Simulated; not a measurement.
# Energy of ZrO₂ along a shift of atoms along one path

System: ZrO₂ (Pnma, 12 atoms in the cell).
Method: DFT PBEsol, scalar-relativistic, plane waves, PAW, PAW set soft_1, no spin polarisation.

The 6 runs differ only in the geometry, by a shift of atoms along one path in a fixed cell. The shift s is measured from run 4: O9 moves along the Cartesian direction (0.00, 0.00, −1.00), and O10, O11 and O12 with it in fixed proportion. The structure derives from a Materials Project entry.

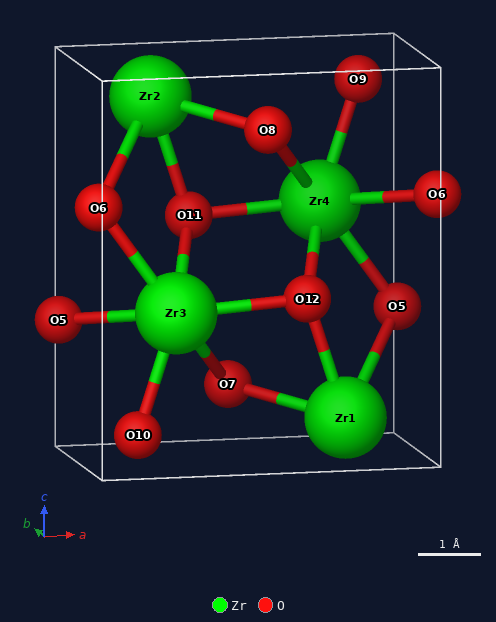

Figure 1. The structure of run 4 (ball-and-stick view of the cell of the calculation, seen slightly off an axis; atoms are numbered from 1 in the order of the input).

### Input of run 4
```yaml
crystal:
  lattice:
    - [5.6967552435, 0.0, 0.0]
    - [0.0, 3.4053782096, 0.0]
    - [0.0, 0.0, 6.6397224181]
  atoms:
    - { symbol: Zr, position: [0.7532561279, 0.25, 0.1110261119] }
    - { symbol: Zr, position: [0.2467438721, 0.75, 0.8889738881] }
    - { symbol: Zr, position: [0.2532561279, 0.25, 0.3889738881] }
    - { symbol: Zr, position: [0.7467438721, 0.75, 0.6110261119] }
    - { symbol: O, position: [0.9757016428, 0.75, 0.338857752] }
    - { symbol: O, position: [0.0242983572, 0.25, 0.661142248] }
    - { symbol: O, position: [0.4757016428, 0.75, 0.161142248] }
    - { symbol: O, position: [0.5242983572, 0.25, 0.838857752] }
    - { symbol: O, position: [0.8599453482, 0.75, 0.9122635666] }
    - { symbol: O, position: [0.1400546518, 0.25, 0.0877364334] }
    - { symbol: O, position: [0.3599453482, 0.75, 0.5877364334] }
    - { symbol: O, position: [0.6400546518, 0.25, 0.4122635666] }
basis:
  ecutwfc: 520.0
kpoints:
  mp_grid: { grid: [4, 8, 4] }
hamiltonian:
  xc: pbesol
  pseudopotentials: { kind: paw, paw: { folder: soft_1 } }
scf:
  occupations: { method: gaussian, width: 0.05 }
output:
  forces: true
  stress: true
  eigenvalues: true
```

Command:
```bash
dft run input.yaml --threads 4 --pin off --max-ram 8192MiB --backend cpu --events-out ev --progress --plain --runs-dir out
```

Lattice vectors (Å) and fractional positions of run 4:
```
   5.696755    0.000000    0.000000
   0.000000    3.405378    0.000000
   0.000000    0.000000    6.639722
Zr  0.753256  0.250000  0.111026
Zr  0.246744  0.750000  0.888974
Zr  0.253256  0.250000  0.388974
Zr  0.746744  0.750000  0.611026
O   0.975702  0.750000  0.338858
O   0.024298  0.250000  0.661142
O   0.475702  0.750000  0.161142
O   0.524298  0.250000  0.838858
O   0.859945  0.750000  0.912264
O   0.140055  0.250000  0.087736
O   0.359945  0.750000  0.587736
O   0.640055  0.250000  0.412264
```

Run 2 differs from it as follows:
```diff
-    - { symbol: O, position: [0.8599453482, 0.75, 0.9122635666] }
-    - { symbol: O, position: [0.1400546518, 0.25, 0.0877364334] }
-    - { symbol: O, position: [0.3599453482, 0.75, 0.5877364334] }
-    - { symbol: O, position: [0.6400546518, 0.25, 0.4122635666] }
+    - { symbol: O, position: [0.8599453482, 0.75, 0.9386247476] }
+    - { symbol: O, position: [0.1400546518, 0.25, 0.0613752524] }
+    - { symbol: O, position: [0.3599453482, 0.75, 0.5613752524] }
+    - { symbol: O, position: [0.6400546518, 0.25, 0.4386247476] }
```

### Results, with one run withheld

| run | shift s of O9 (Å) | free energy per atom, from the lowest run given (meV) | pressure (GPa) | gap on the mesh (eV) | force along the path (eV/Å) |
| --- | --- | --- | --- | --- | --- |
| 1 | −0.3502 | 121.31 | −12.08 | 2.91 | 10.497 |
| 2 | −0.1750 | ? | ? | ? | ? |
| 3 | −0.0875 | 0.00 | −18.25 | 2.68 | −0.036 |
| 4 | 0.0000 | 16.60 | −17.50 | 2.44 | −4.636 |
| 5 | 0.0876 | 69.63 | −15.02 | 2.17 | −10.036 |
| 6 | 0.1751 | 165.37 | −10.58 | 1.94 | −16.400 |

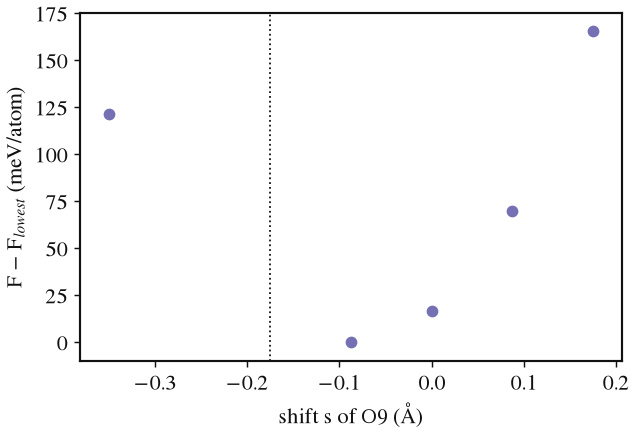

Figure 2. Free energy per atom of the runs given; the dotted line marks run 2.

Fit the runs given and predict run 2.

A cubic polynomial in the coordinate, fitted to the 5 runs given, misses them by at most 0.20 meV per atom. With x = s + 0.0350, it reads F = 5.7285 + 223.57 x + 2279.9 x² + 1292.2 x³ (meV per atom). At run 2 it gives 15.57 meV per atom, and the run itself gives 14.50. The slope of the fit gives a force −dF/ds of 4.066 eV/Å along the path (summed over the atoms that move), and the printed forces give 3.916 eV/Å. The fit has its minimum at s = −0.0863 Å. So low a polynomial doesn't follow these energies more closely. The gap on the mesh goes, without turning, from 2.91 eV in run 1 to 1.94 eV in run 6; run 2 has 2.85 eV. These are gaps of this functional on this mesh, which can miss the band edges; they aren't the measured gap.

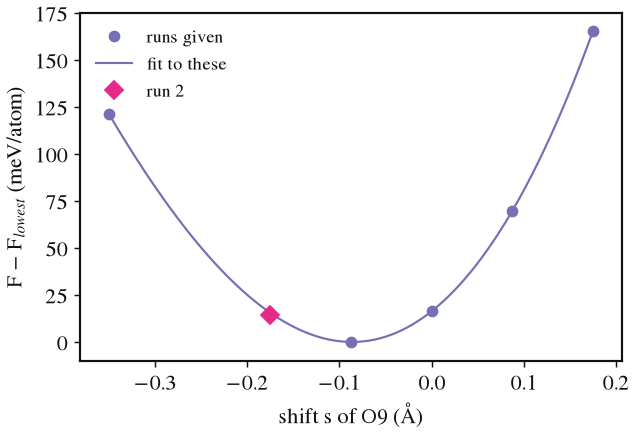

Figure 3. The fit and the withheld run.

### Output, shortened to warnings, some set-up lines, iterations and results (run 2)
```
Warning: [file] the record states the generating functional pbe (its physics header spells it `PBE`), which answers neither for hamiltonian.xc's functional nor for the pbesol family's — results may be inconsistent (PPs are generated against a specific XC)
Warning: [file] the record states the generating functional pbe (its physics header spells it `PBE`), which answers neither for hamiltonian.xc's functional nor for the pbesol family's — results may be inconsistent (PPs are generated against a specific XC)
Basis set: ecut = 520 eV, 3493 PW (Γ), exchange–correlation on 90×54×100 points (8 copies of the dense FFT grid, shifted against one another)
Symmetry: 8 space group operations
k-points: 45 of 128
Initial density: superposition of atomic densities (chi_scale 0.1, normalization cell, long waves kept (reshape's long-wave potential 0.00 eV rms))
[...]
SCF iter   1: F=—  HF=-21021.499901 eV  |F-HF|=—  |Δ(HF+E_count)|=         —  Δρ=5.27e-2  dr2=2.12e0  ethr=3.10e-3  ⟨swp⟩=5.5  Hψ=10183  notcnv=0
SCF iter   2: F=—  HF=-21021.591725 eV  |F-HF|=—  |Δ(HF+E_count)|=   9.18e-2  Δρ=2.84e-2  dr2=6.35e-1  ethr=2.21e-3  ⟨swp⟩=2.6  Hψ=4387  notcnv=0  defer=245
SCF iter   3: F=—  HF=-21021.669552 eV  |F-HF|=—  |Δ(HF+E_count)|=   7.78e-2  Δρ=1.48e-2  dr2=1.82e-1  ethr=6.62e-4  ⟨swp⟩=2.0  Hψ=4008  notcnv=0  defer=245
SCF iter   4: F=—  HF=-21021.670556 eV  |F-HF|=—  |Δ(HF+E_count)|=   1.00e-3  Δρ=1.75e-3  dr2=2.70e-3  ethr=1.90e-4  ⟨swp⟩=2.1  Hψ=3731  notcnv=0  defer=245
SCF iter   5: F=—  HF=-21021.672801 eV  |F-HF|=—  |Δ(HF+E_count)|=   2.25e-3  Δρ=1.06e-3  dr2=1.22e-3  ethr=2.81e-6  ⟨swp⟩=2.0  Hψ=4179  notcnv=0  defer=65
SCF iter   6: F=—  HF=-21021.672595 eV  |F-HF|=—  |Δ(HF+E_count)|=   2.06e-4  Δρ=2.40e-4  dr2=4.03e-5  ethr=1.27e-6  ⟨swp⟩=2.0  Hψ=3869  notcnv=0  defer=65
SCF iter   7: F=—  HF=-21021.672574 eV  |F-HF|=—  |Δ(HF+E_count)|=   2.12e-5  Δρ=3.50e-5  dr2=1.18e-6  ethr=4.19e-8  ⟨swp⟩=2.0  Hψ=3599  notcnv=0  defer=65
SCF iter   8: F=-21021.672575 eV  HF=-21021.672575 eV  |F-HF|=4.21e-9  |Δ(HF+E_count)|=   6.74e-7  Δρ=5.19e-6  dr2=2.43e-8  ethr=1.04e-10  ⟨swp⟩=8.1  Hψ=12463  notcnv=0
SCF 1 converged in 8 iterations: F = -21021.672575 eV  dr2 = 2.43e-8
SCF converged after 8 iterations
Free energy (F): -21021.672575 eV
Harris-Foulkes:  -21021.672575 eV  (|F-HF|=4.21e-9)
Internal energy: -21021.672575 eV  (E = F + TS)
E sigma→0 (E₀):  -21021.672575 eV
Fermi energy:    13.744464 eV
--- Per-component energies (eV) ---
  E_band       = -218.812432
  E_kinetic    = 2596.544001
  E_local      = -4006.289136  (includes V_loc(G=0)·N_el)
  E_nonlocal   = 712.898265
  E_hartree    = 1328.523861
  E_xc         = -1183.159000
  E_vxc        = -1459.274282  (∫ρ·V_xc dr)
  E_paw        = -12888.492908  (= ΣΔE_a)
  E_vpaw       = -719.743635  (= ΣTr[D̂ρ^β])
  E_aug_tail   = 0.001650  (compensation charges beyond the density's cutoff)
  E_ewald      = -7582.644496
  E_core_change = 0.945187  (= ΣΔE_core)
  E_smearing   = -0.000000  (= −TS)
  E_closure    = 0.000000  (closes the sum)
  Σ components = -21021.672575   (vs F -21021.672575, Δ=0.00e0)
--- Forces (eV/Å), atoms counted from 1 ---
  atom   1  Zr    -0.02551005     0.00000000    -0.02477714
  atom   2  Zr     0.02551005     0.00000000     0.02477714
  atom   3  Zr    -0.02551005     0.00000000     0.02477714
  atom   4  Zr     0.02551005     0.00000000    -0.02477714
  atom   5  O     -0.09350184     0.00000000     0.25362020
  atom   6  O      0.09350184     0.00000000    -0.25362020
  atom   7  O     -0.09350184     0.00000000    -0.25362020
  atom   8  O      0.09350184     0.00000000     0.25362020
  atom   9  O     -0.11934394     0.00000000    -0.97901313
  atom  10  O      0.11934394     0.00000000     0.97901313
  atom  11  O     -0.11934394     0.00000000     0.97901313
  atom  12  O      0.11934394     0.00000000    -0.97901313
  max |Σ_I F_I| component: 1.39e-17 eV/Å
--- Stress (GPa, compression-positive) ---
      -16.361156       0.000000       0.000000
        0.000000     -17.473791       0.000000
        0.000000       0.000000     -18.584522
  P = ⅓ Tr σ = -17.4732 GPa (-174.732 kbar)
```

The program warns: the PAW datasets were made with another functional.

Run times: 6 timed runs behind this (PBEsol single point; inputs of 12 atoms) needed 13 to 15 s of wall time each (median 14 s), on 4 threads of Arm Neoverse N1. The hosts were shared with other jobs. The program was a development build.
